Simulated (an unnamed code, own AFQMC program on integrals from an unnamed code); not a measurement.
**TaC₂NH₇ClO₂ (singlet): AFQMC on the coupled-cluster ladder, def2-SVP**

How near does AFQMC come to the top of the ladder for TaC₂NH₇ClO₂ (singlet)?

Program: unnamed code, Gaussian basis, and an in-house AFQMC program on its integrals; all values are calculated. Level of theory: def2-SVP, frozen cores. These are calculated values, not measurements.

Plan: CCSD(T) on RHF; PBE (unrestricted); CCSD(T) on RHF; r2SCAN (unrestricted); PBE0 (unrestricted); B3LYP (unrestricted); wB97M-V (unrestricted); B2PLYP (unrestricted); CCSD(T) on RHF; PBE (unrestricted); r2SCAN (unrestricted); PBE0 (unrestricted); B3LYP (unrestricted); wB97M-V (unrestricted); B2PLYP (unrestricted); Phaseless AFQMC, CISD trial on RHF; UHF.

34 further runs of the same task are left out: 4 that didn't finish, 30 set aside as unsound or not needed.

## 1. The system

The geometry is a PBE0/def2-SVP stationary point (not a proven minimum). No spin-orbit coupling is included. Elements past krypton take def2 core potentials.

14 atoms, charge 0, spin multiplicity 1.

Atoms are counted from 1 here; the program's logs count them from 0.

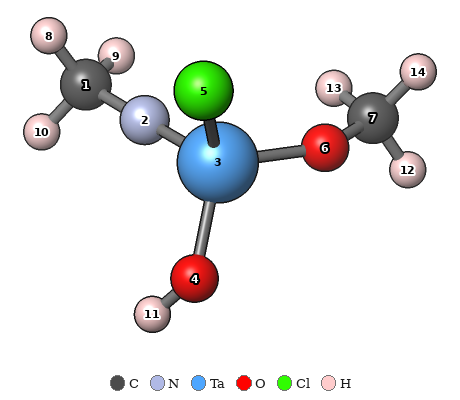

The geometry (carbon dark grey, nitrogen light blue, tantalum blue, oxygen red, chlorine green, hydrogen pink); atoms are numbered from 1 in the order of the file.

## 2. CCSD(T) on RHF

in.yaml reads:

```yaml
crystal:
  periodic: [false, false, false]
  atoms:
    - {symbol: C, position_ang: [1.178050, -0.440492, -2.063463]}
    - {symbol: N, position_ang: [0.087195, -0.198211, -1.191453]}
    - {symbol: Ta, position_ang: [-1.273917, 0.133812, -0.117539]}
    - {symbol: O, position_ang: [-2.305575, -1.464482, 0.024430]}
    - {symbol: Cl, position_ang: [-2.491423, 1.904985, -1.056102]}
    - {symbol: O, position_ang: [-0.574472, 0.590938, 1.578504]}
    - {symbol: C, position_ang: [0.553040, 0.783699, 2.373235]}
    - {symbol: H, position_ang: [1.141543, 0.228587, -2.941483]}
    - {symbol: H, position_ang: [2.147783, -0.274462, -1.561533]}
    - {symbol: H, position_ang: [1.173950, -1.479338, -2.439403]}
    - {symbol: H, position_ang: [-2.233782, -2.334706, -0.376086]}
    - {symbol: H, position_ang: [0.542592, 0.081910, 3.223866]}
    - {symbol: H, position_ang: [1.483629, 0.627761, 1.800862]}
    - {symbol: H, position_ang: [0.558485, 1.810598, 2.774765]}
basis:
  gaussian: {orbitals: def2-SVP}
magnetization: {spin_polarized: false}
correlation: {method: ccsd_t, electrons: outside_noble_gas, hamiltonian_folder: ham}
```

Started as:

```sh
$ dft run in.yaml --threads 2 --pin off --events-out ev --progress --plain --max-ram 34560MiB --backend cuda --devices 0, --max-vram 37GiB
```

The program printed:

```text
Functional definition: HF
  name "HF"
  cite "Fock, Z. Phys. 61, 126 (1930) doi:10.1007/BF01340294"
  parent pbe
  exchange = exact_x
  correlation = 0
1531 factors; integrals over basis functions are off by at most 1.3e-3 eV
mean field evaluation 1: about -21752.4341 eV, gradient 6.2e1 eV
mean field evaluation 2: about -21752.6554 eV, gradient 6.2e1 eV
mean field evaluation 4: about -21760.7683 eV, gradient 9.0e0 eV
mean field evaluation 8: about -21760.9896 eV, gradient 7.3e-1 eV
mean field evaluation 16: about -21752.4294 eV, gradient 6.2e1 eV
mean field -21760.99139694 eV, -799.7016837076 hartree, gradient 3.0e-6 eV, S^2 0.000000; 0 other end points of the search recorded, 0 dependent functions left out
14 core orbitals not correlated: weight in the atoms' cores, before any rotation towards them, 0.981 or more for the frozen orbitals, at most 0.012 for the correlated occupied ones
reference -21760.99139694 eV, -799.7016837076 hartree; 22, 22 occupied and 119, 119 virtual orbitals, 1531 factors
second order -30.67250623 eV of doubles, -0.00000000 eV of singles
cycle   1  -30.16542978 eV  change    5.1e-1 eV  update   2.1e-1
cycle   2  -31.16607211 eV  change    -1.0e0 eV  update   9.2e-2
cycle   3  -31.47816605 eV  change   -3.1e-1 eV  update   3.2e-2
cycle   4  -31.48575456 eV  change   -7.6e-3 eV  update   8.9e-3
cycle   5  -31.47824323 eV  change    7.5e-3 eV  update   2.8e-3
cycle   6  -31.47948957 eV  change   -1.2e-3 eV  update   1.1e-3
cycle   7  -31.47900796 eV  change    4.8e-4 eV  update   4.1e-4
cycle   8  -31.47881492 eV  change    1.9e-4 eV  update   1.5e-4
cycle   9  -31.47886262 eV  change   -4.8e-5 eV  update   6.2e-5
cycle  10  -31.47886943 eV  change   -6.8e-6 eV  update   2.5e-5
perturbative correction -1.11863816 eV, -0.0411091942 hartree
Total energy: -21793.58890453 eV, -800.8996200163 hartree
```

Wall time 3 s (1 × NVIDIA H100 80GB HBM3 with 2 threads of AMD EPYC 7R13 (Zen 3), shared host); peak host memory 0.81 GiB.

From the report: correlation -32.5975 eV; T1 0.018; largest double amplitude 0.03.

This run also writes the integrals to the folder ham.

## 3. PBE (unrestricted)

in.yaml, as its differences from that of step 2:

```diff
@@ -19,3 +19,4 @@
   gaussian: {orbitals: def2-SVP}
-magnetization: {spin_polarized: false}
-correlation: {method: ccsd_t, electrons: outside_noble_gas, hamiltonian_folder: ham}
+magnetization: {spin_polarized: true, initial_magnetization: 0}
+hamiltonian: {xc: {name: PBE}}
+output: {orbitals: {seedname: orbitals}}
```

Started as:

```sh
$ dft run in.yaml --threads 2 --pin off --events-out ev --progress --plain --max-ram 11520MiB --backend cpu
```

The program printed:

```text
Functional definition: PBE
  name "PBE"
  cite "Perdew, Burke & Ernzerhof, Phys. Rev. Lett. 77, 3865 (1996) doi:10.1103/PhysRevLett.77.3865"
  parent pbe
  parameter kappa = 0.804
  parameter beta = 0.06672455060314922
  exchange = pbe_x(kappa = kappa, mu = beta*pi^2/3)
  correlation = pbe_c(beta = beta)
1679 factors; their error is unknown
mean field evaluation 1: about -21805.6553 eV, gradient 7.5e1 eV
mean field evaluation 2: about -21596.7354 eV, gradient 2.1e2 eV
mean field evaluation 4: about -21826.1604 eV, gradient 2.6e1 eV
mean field evaluation 8: about -21829.3493 eV, gradient 9.4e-1 eV
mean field evaluation 16: about -21829.2763 eV, gradient 3.4e-3 eV
mean field -21829.27630933 eV, -802.2111079530 hartree, gradient 2.0e-5 eV, S^2 0.000000; 0 other end points of the search recorded, 0 dependent functions left out
reference -21829.27637080 eV, -802.2111102119 hartree; 36, 36 occupied and 119, 119 virtual orbitals, 1679 factors
Total energy: -21829.27637080 eV, -802.2111102119 hartree
```

Run time: 4.9 s. Hardware: 2 threads of AMD EPYC 7R13 (Zen 3), shared host; peak memory 0.73 GiB.

From the report: ⟨S²⟩ of the determinant 0.000 (pure singlet: 0.00).

## 4. CCSD(T) on RHF

in.yaml, as its differences from that of step 3:

```diff
@@ -18,5 +18,4 @@
 basis:
-  gaussian: {orbitals: def2-SVP}
-magnetization: {spin_polarized: true, initial_magnetization: 0}
-hamiltonian: {xc: {name: PBE}}
-output: {orbitals: {seedname: orbitals}}
+  gaussian: {orbitals: def2-TZVPP}
+magnetization: {spin_polarized: false}
+correlation: {method: ccsd_t, electrons: outside_noble_gas}
```

Started as:

```sh
$ dft run in.yaml --threads 2 --pin off --events-out ev --progress --plain --max-ram 34560MiB --backend cuda --devices 0, --max-vram 37GiB
```

The program printed (excerpt; [...] marks lines left out):

```text
Functional definition: HF
  name "HF"
  cite "Fock, Z. Phys. 61, 126 (1930) doi:10.1007/BF01340294"
  parent pbe
[...]
2136 factors; integrals over basis functions are off by at most 1.0e-3 eV
[...]
mean field -21775.17427712 eV, -800.2228949411 hartree, gradient 2.4e-6 eV, S^2 0.000000; 0 other end points of the search recorded, 0 dependent functions left out
14 core orbitals not correlated: weight in the atoms' cores, before any rotation towards them, 0.979 or more for the frozen orbitals, at most 0.014 for the correlated occupied ones
reference -21775.17427712 eV, -800.2228949411 hartree; 22, 22 occupied and 315, 315 virtual orbitals, 2136 factors
second order -38.51099679 eV of doubles, -0.00000000 eV of singles
cycle   1  -37.54687732 eV  change    9.6e-1 eV  update   2.1e-1
[...]
cycle  10  -38.98896997 eV  change   -4.6e-5 eV  update   3.2e-5
perturbative correction -1.85501405 eV, -0.0681705088 hartree
Total energy: -21816.01826114 eV, -801.7238836685 hartree
```

Wall time 6.5 s (1 × NVIDIA H100 80GB HBM3 with 2 threads of AMD EPYC 7R13 (Zen 3), shared host); peak host memory 0.91 GiB.

From the report: correlation -40.8440 eV; T1 0.017; largest double amplitude 0.04.

## 5. r2SCAN (unrestricted)

in.yaml, as its differences from that of step 4:

```diff
@@ -18,4 +18,4 @@
 basis:
-  gaussian: {orbitals: def2-TZVPP}
-magnetization: {spin_polarized: false}
-correlation: {method: ccsd_t, electrons: outside_noble_gas}
+  gaussian: {orbitals: def2-SVP}
+magnetization: {spin_polarized: true, initial_magnetization: 0}
+hamiltonian: {xc: {name: r2SCAN}}
```

Started as:

```sh
$ dft run in.yaml --threads 2 --pin off --events-out ev --progress --plain --max-ram 11520MiB --backend cpu
```

The program printed:

```text
Functional definition: r2SCAN
  name "r2SCAN"
  cite "Furness, Kaplan, Ning, Perdew & Sun, J. Phys. Chem. Lett. 11, 8208 (2020) doi:10.1021/acs.jpclett.0c02405"
  cite "Furness, Kaplan, Ning, Perdew & Sun, J. Phys. Chem. Lett. 11, 9248 (2020) doi:10.1021/acs.jpclett.0c03077"
  parent r2scan
  parameter k0 = 0.174
  parameter k1 = 0.065
  parameter a1 = 4.9479
  exchange = r2scan_x(k0 = k0, k1 = k1, a1 = a1)
  correlation = r2scan_c
1679 factors; their error is unknown
mean field evaluation 1: about -21818.3742 eV, gradient 6.9e1 eV
mean field evaluation 2: about -21653.1659 eV, gradient 1.9e2 eV
mean field evaluation 4: about -21836.1517 eV, gradient 2.2e1 eV
mean field evaluation 8: about -21838.4069 eV, gradient 4.4e-1 eV
mean field evaluation 16: about -21838.3325 eV, gradient 9.0e-4 eV
mean field -21838.33245285 eV, -802.5439150889 hartree, gradient 8.3e-6 eV, S^2 0.000000; 0 other end points of the search recorded, 0 dependent functions left out
reference -21838.33247918 eV, -802.5439160566 hartree; 36, 36 occupied and 119, 119 virtual orbitals, 1679 factors
Total energy: -21838.33247918 eV, -802.5439160566 hartree
```

Run time: 10 s. Hardware: 2 threads of AMD EPYC 7R13 (Zen 3), shared host; peak memory 0.73 GiB.

From the report: ⟨S²⟩ of the determinant 0.000 (pure singlet: 0.00).

## 6. PBE0 (unrestricted)

in.yaml, as its differences from that of step 5:

```diff
@@ -20,2 +20,3 @@
 magnetization: {spin_polarized: true, initial_magnetization: 0}
-hamiltonian: {xc: {name: r2SCAN}}
+hamiltonian: {xc: {name: PBE0}}
+output: {orbitals: {seedname: orbitals}}
```

The command is unchanged.

The program printed:

```text
Functional definition: PBE0
  name "PBE0"
  cite "Adamo & Barone, J. Chem. Phys. 110, 6158 (1999) doi:10.1063/1.478522"
  cite "Perdew, Burke & Ernzerhof, Phys. Rev. Lett. 77, 3865 (1996) doi:10.1103/PhysRevLett.77.3865"
  parent pbe
  parameter a = 0.25
  parameter kappa = 0.804
  parameter beta = 0.06672455060314922
  exchange = (1 - a)*pbe_x(kappa = kappa, mu = beta*pi^2/3) + a*exact_x
  correlation = pbe_c(beta = beta)
1531 factors; integrals over basis functions are off by at most 1.3e-3 eV
mean field evaluation 1: about -21812.3898 eV, gradient 6.3e1 eV
mean field evaluation 2: about -21714.7586 eV, gradient 1.6e2 eV
mean field evaluation 4: about -21827.9449 eV, gradient 1.5e1 eV
mean field evaluation 8: about -21829.1839 eV, gradient 1.4e0 eV
mean field evaluation 16: about -21829.1938 eV, gradient 7.0e-4 eV
mean field -21829.19384796 eV, -802.2080775536 hartree, gradient 3.7e-5 eV, S^2 0.000000; 0 other end points of the search recorded, 0 dependent functions left out
reference -21829.19389515 eV, -802.2080792877 hartree; 36, 36 occupied and 119, 119 virtual orbitals, 1531 factors
Total energy: -21829.19389515 eV, -802.2080792877 hartree
```

Wall time 7 s (2 threads of AMD EPYC 7R13 (Zen 3), shared host); peak memory 0.73 GiB.

From the report: ⟨S²⟩ of the determinant 0.000 (pure singlet: 0.00).

## 7. B3LYP (unrestricted)

in.yaml, as its differences from that of step 6:

```diff
@@ -20,3 +20,2 @@
 magnetization: {spin_polarized: true, initial_magnetization: 0}
-hamiltonian: {xc: {name: PBE0}}
-output: {orbitals: {seedname: orbitals}}
+hamiltonian: {xc: {name: B3LYP}}
```

Same command.

The program printed (excerpt; [...] marks lines left out):

```text
Functional definition: B3LYP
  name "B3LYP"
  cite "Stephens, Devlin, Chabalowski & Frisch, J. Phys. Chem. 98, 11623 (1994) doi:10.1021/j100096a001"
  cite "Becke, Phys. Rev. A 38, 3098 (1988) doi:10.1103/PhysRevA.38.3098"
  cite "Lee, Yang & Parr, Phys. Rev. B 37, 785 (1988) doi:10.1103/PhysRevB.37.785"
  cite "Vosko, Wilk & Nusair, Can. J. Phys. 58, 1200 (1980) doi:10.1139/p80-159"
[...]
1531 factors; integrals over basis functions are off by at most 1.3e-3 eV
[...]
mean field -21843.36799538 eV, -802.7289678636 hartree, gradient 5.3e-5 eV, S^2 0.000000; 0 other end points of the search recorded, 0 dependent functions left out
reference -21843.36832420 eV, -802.7289799475 hartree; 36, 36 occupied and 119, 119 virtual orbitals, 1531 factors
Total energy: -21843.36832420 eV, -802.7289799475 hartree
```

Wall time 7 s (2 threads of AMD EPYC 7R13 (Zen 3), shared host); peak memory 0.73 GiB.

From the report: ⟨S²⟩ of the determinant 0.000 (pure singlet: 0.00).

## 8. wB97M-V (unrestricted)

in.yaml, as its differences from that of step 7:

```diff
@@ -20,2 +20,3 @@
 magnetization: {spin_polarized: true, initial_magnetization: 0}
-hamiltonian: {xc: {name: B3LYP}}
+hamiltonian: {xc: {name: wB97M-V}}
+output: {orbitals: {seedname: orbitals}}
```

Same command.

The program printed (excerpt; [...] marks lines left out):

```text
Functional definition: wB97M-V
  name "wB97M-V"
  cite "Mardirossian & Head-Gordon, J. Chem. Phys. 144, 214110 (2016) doi:10.1063/1.4952647"
  cite "Becke, J. Chem. Phys. 107, 8554 (1997) doi:10.1063/1.475007"
  cite "Vydrov & Van Voorhis, J. Chem. Phys. 133, 244103 (2010) doi:10.1063/1.3521275"
  # Of w^i u^j: cxij and so on, Table III.
[...]
  gx(w, u) = 1 - cx + cx01*u + cx10*w
  gss(w, u) = css00 + css04*u^4 + css10*w + css20*w^2 + css43*w^4*u^3
  gos(w, u) = cos00 + cos10*w + (cos20 + cos21*u)*w^2 + (cos60 + cos61*u)*w^6
[...]
      + integral(e_c_pw_mod_opposite_spin*gos(b97_w_opposite, b97_u_opposite)) + vv10(b, c)
1531 factors; integrals over basis functions are off by at most 1.3e-3 eV
379 factors; integrals over basis functions are off by at most 8.5e-6 eV
[...]
mean field -21836.11375620 eV, -802.4623794909 hartree, gradient 1.4e-5 eV, S^2 0.000000; 0 other end points of the search recorded, 0 dependent functions left out
reference -21836.11383053 eV, -802.4623822225 hartree; 36, 36 occupied and 119, 119 virtual orbitals, 1531 factors
Total energy: -21836.11383053 eV, -802.4623822225 hartree
```

It took 22 s on 2 threads of AMD EPYC 7R13 (Zen 3), shared host; peak memory 1.1 GiB.

From the report: ⟨S²⟩ of the determinant 0.000 (pure singlet: 0.00).

## 9. B2PLYP (unrestricted)

in.yaml, as its differences from that of step 8:

```diff
@@ -20,3 +20,3 @@
 magnetization: {spin_polarized: true, initial_magnetization: 0}
-hamiltonian: {xc: {name: wB97M-V}}
-output: {orbitals: {seedname: orbitals}}
+hamiltonian: {xc: {name: B2PLYP}}
+correlation: {electrons: outside_noble_gas}
```

Same command.

The program printed (excerpt; [...] marks lines left out):

```text
Functional definition: B2PLYP
  name "B2PLYP"
  cite "Grimme, J. Chem. Phys. 124, 034108 (2006) doi:10.1063/1.2148954"
  cite "Becke, Phys. Rev. A 38, 3098 (1988) doi:10.1103/PhysRevA.38.3098"
  cite "Lee, Yang & Parr, Phys. Rev. B 37, 785 (1988) doi:10.1103/PhysRevB.37.785"
[...]
1531 factors; integrals over basis functions are off by at most 1.3e-3 eV
[...]
mean field -21815.36969130 eV, -801.7000491666 hartree, gradient 4.8e-6 eV, S^2 0.000000; 0 other end points of the search recorded, 0 dependent functions left out
14 core orbitals not correlated: weight in the atoms' cores, before any rotation towards them, 0.987 or more for the frozen orbitals, at most 0.007 for the correlated occupied ones
reference -21815.36990165 eV, -801.7000568967 hartree; 22, 22 occupied and 119, 119 virtual orbitals, 1531 factors
second order -38.39050878 eV of doubles, -0.00000000 eV of singles
Total energy: -21825.73533902 eV, -802.0809796941 hartree
```

It took 8.5 s on 2 threads of AMD EPYC 7R13 (Zen 3), shared host; peak memory 0.73 GiB.

From the report: ⟨S²⟩ of the determinant 0.000 (pure singlet: 0.00).

## 10. CCSD(T) on RHF

in.yaml, as its differences from that of step 9:

```diff
@@ -18,5 +18,4 @@
 basis:
-  gaussian: {orbitals: def2-SVP}
-magnetization: {spin_polarized: true, initial_magnetization: 0}
-hamiltonian: {xc: {name: B2PLYP}}
-correlation: {electrons: outside_noble_gas}
+  gaussian: {orbitals: "def2-QZVPP.json"}
+magnetization: {spin_polarized: false}
+correlation: {method: ccsd_t, electrons: outside_noble_gas}
```

Started as:

```sh
$ dft run in.yaml --threads 2 --pin off --events-out ev --progress --plain --max-ram 34560MiB --backend cuda --devices 0, --max-vram 37GiB
```

The program printed (excerpt; [...] marks lines left out):

```text
Functional definition: HF
  name "HF"
  cite "Fock, Z. Phys. 61, 126 (1930) doi:10.1007/BF01340294"
  parent pbe
[...]
3911 factors; integrals over basis functions are off by at most 1.1e-3 eV
[...]
mean field -21775.90325485 eV, -800.2496843784 hartree, gradient 2.2e-6 eV, S^2 0.000000; 0 other end points of the search recorded, 0 dependent functions left out
14 core orbitals not correlated: weight in the atoms' cores, before any rotation towards them, 0.979 or more for the frozen orbitals, at most 0.014 for the correlated occupied ones
reference -21775.90325485 eV, -800.2496843784 hartree; 22, 22 occupied and 610, 610 virtual orbitals, 3911 factors
second order -41.29241684 eV of doubles, -0.00000000 eV of singles
cycle   1  -39.90881344 eV  change     1.4e0 eV  update   2.1e-1
[...]
cycle  12  -41.39062140 eV  change   -5.9e-6 eV  update   7.0e-6
perturbative correction -2.06704776 eV, -0.0759626042 hartree
Total energy: -21819.36092402 eV, -801.8467242635 hartree
```

Run time: 3.9 min. Hardware: 1 × NVIDIA H100 80GB HBM3 with 2 threads of AMD EPYC 7R13 (Zen 3), shared host; peak host memory 4.3 GiB.

From the report: correlation -43.4577 eV; T1 0.017; largest double amplitude 0.03.

## 11. PBE (unrestricted)

in.yaml, as its differences from that of step 10:

```diff
@@ -18,4 +18,5 @@
 basis:
-  gaussian: {orbitals: "def2-QZVPP.json"}
-magnetization: {spin_polarized: false}
-correlation: {method: ccsd_t, electrons: outside_noble_gas}
+  gaussian: {orbitals: def2-TZVP}
+magnetization: {spin_polarized: true, initial_magnetization: 0}
+hamiltonian: {xc: {name: PBE}}
+output: {orbitals: {seedname: orbitals}}
```

Launched as before.

The program printed:

```text
Functional definition: PBE
  name "PBE"
  cite "Perdew, Burke & Ernzerhof, Phys. Rev. Lett. 77, 3865 (1996) doi:10.1103/PhysRevLett.77.3865"
  parent pbe
  parameter kappa = 0.804
  parameter beta = 0.06672455060314922
  exchange = pbe_x(kappa = kappa, mu = beta*pi^2/3)
  correlation = pbe_c(beta = beta)
1718 factors; their error is unknown
mean field evaluation 1: about -21812.9822 eV, gradient 8.8e1 eV
mean field evaluation 2: about -21557.0008 eV, gradient 2.4e2 eV
mean field evaluation 4: about -21836.7492 eV, gradient 3.8e1 eV
mean field evaluation 8: about -21842.9757 eV, gradient 1.7e0 eV
mean field evaluation 16: about -21842.9522 eV, gradient 4.2e-3 eV
mean field -21842.95222736 eV, -802.7136886708 hartree, gradient 1.5e-5 eV, S^2 0.000000; 0 other end points of the search recorded, 0 dependent functions left out
reference -21842.95228327 eV, -802.7136907255 hartree; 36, 36 occupied and 238, 238 virtual orbitals, 1718 factors
Total energy: -21842.95228327 eV, -802.7136907255 hartree
```

Wall time 2.2 s (1 × NVIDIA H100 80GB HBM3 with 2 threads of AMD EPYC 7R13 (Zen 3), shared host); peak host memory 0.92 GiB.

From the report: ⟨S²⟩ of the determinant 0.000 (pure singlet: 0.00).

## 12. r2SCAN (unrestricted)

in.yaml, as its differences from that of step 11:

```diff
@@ -20,3 +20,2 @@
 magnetization: {spin_polarized: true, initial_magnetization: 0}
-hamiltonian: {xc: {name: PBE}}
-output: {orbitals: {seedname: orbitals}}
+hamiltonian: {xc: {name: r2SCAN}}
```

The command is unchanged.

The program printed:

```text
Functional definition: r2SCAN
  name "r2SCAN"
  cite "Furness, Kaplan, Ning, Perdew & Sun, J. Phys. Chem. Lett. 11, 8208 (2020) doi:10.1021/acs.jpclett.0c02405"
  cite "Furness, Kaplan, Ning, Perdew & Sun, J. Phys. Chem. Lett. 11, 9248 (2020) doi:10.1021/acs.jpclett.0c03077"
  parent r2scan
  parameter k0 = 0.174
  parameter k1 = 0.065
  parameter a1 = 4.9479
  exchange = r2scan_x(k0 = k0, k1 = k1, a1 = a1)
  correlation = r2scan_c
1718 factors; their error is unknown
mean field evaluation 1: about -21826.6915 eV, gradient 8.1e1 eV
mean field evaluation 2: about -21624.3070 eV, gradient 2.2e2 eV
mean field evaluation 4: about -21848.1591 eV, gradient 3.0e1 eV
mean field evaluation 8: about -21852.1065 eV, gradient 7.7e-1 eV
mean field evaluation 16: about -21852.0741 eV, gradient 1.5e-3 eV
mean field -21852.07411579 eV, -803.0489118875 hartree, gradient 2.1e-5 eV, S^2 0.000000; 0 other end points of the search recorded, 0 dependent functions left out
reference -21852.07413373 eV, -803.0489125467 hartree; 36, 36 occupied and 238, 238 virtual orbitals, 1718 factors
Total energy: -21852.07413373 eV, -803.0489125467 hartree
```

Wall time 3.1 s (1 × NVIDIA H100 80GB HBM3 with 2 threads of AMD EPYC 7R13 (Zen 3), shared host); peak host memory 1 GiB.

From the report: ⟨S²⟩ of the determinant 0.000 (pure singlet: 0.00).

## 13. PBE0 (unrestricted)

in.yaml, as its differences from that of step 12:

```diff
@@ -20,2 +20,3 @@
 magnetization: {spin_polarized: true, initial_magnetization: 0}
-hamiltonian: {xc: {name: r2SCAN}}
+hamiltonian: {xc: {name: PBE0}}
+output: {orbitals: {seedname: orbitals}}
```

The command is unchanged.

The program printed:

```text
Functional definition: PBE0
  name "PBE0"
  cite "Adamo & Barone, J. Chem. Phys. 110, 6158 (1999) doi:10.1063/1.478522"
  cite "Perdew, Burke & Ernzerhof, Phys. Rev. Lett. 77, 3865 (1996) doi:10.1103/PhysRevLett.77.3865"
  parent pbe
  parameter a = 0.25
  parameter kappa = 0.804
  parameter beta = 0.06672455060314922
  exchange = (1 - a)*pbe_x(kappa = kappa, mu = beta*pi^2/3) + a*exact_x
  correlation = pbe_c(beta = beta)
1801 factors; their error is unknown
mean field evaluation 1: about -21822.2049 eV, gradient 7.4e1 eV
mean field evaluation 2: about -21700.9129 eV, gradient 1.8e2 eV
mean field evaluation 4: about -21841.2685 eV, gradient 1.9e1 eV
mean field evaluation 8: about -21842.7562 eV, gradient 2.3e-1 eV
mean field evaluation 16: about -21842.7999 eV, gradient 3.4e-3 eV
mean field -21842.79985889 eV, -802.7080892328 hartree, gradient 3.3e-5 eV, S^2 0.000000; 0 other end points of the search recorded, 0 dependent functions left out
reference -21842.79989954 eV, -802.7080907265 hartree; 36, 36 occupied and 238, 238 virtual orbitals, 1801 factors
Total energy: -21842.79989954 eV, -802.7080907265 hartree
```

It took 3 s on 1 × NVIDIA H100 80GB HBM3 with 2 threads of AMD EPYC 7R13 (Zen 3), shared host; peak host memory 0.93 GiB.

From the report: ⟨S²⟩ of the determinant 0.000 (pure singlet: 0.00).

(Part 1 of 2 ends here.)
